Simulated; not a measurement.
# The crystal structure of Ga

Ga in the orthorhombic space group Cmce; a = 4.487 Å, b = 7.594 Å and c = 4.478 Å. Cell and atoms were relaxed with PBEsol.

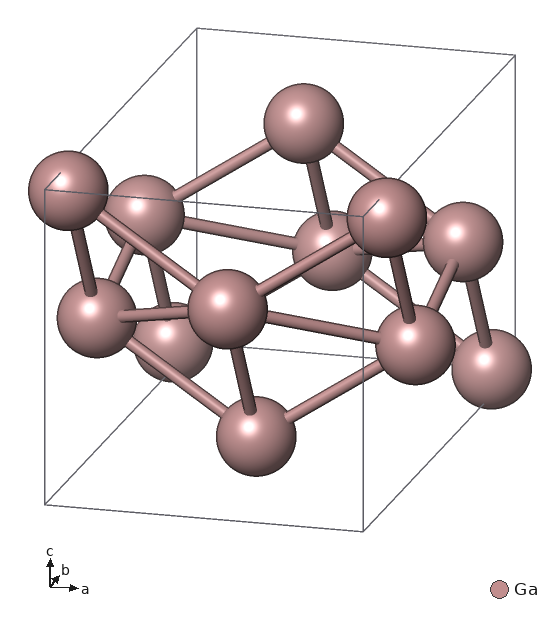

Thin lines mark the conventional cell.

Around each Ga lie seven Ga, one at 2.48 Å and six at 2.66–2.76 Å.

With 8 formula units in a cell of 152.6 Å³ the density is 6.07 g/cm³.

Cost of the run (cell relaxation, PBEsol, Ga, 4 atoms, k-mesh 10×10×10, cutoff 420 eV): 1.8 min of wall time on 4 threads of Intel Xeon at 2.50GHz (Skylake/Cascade Lake), shared host.
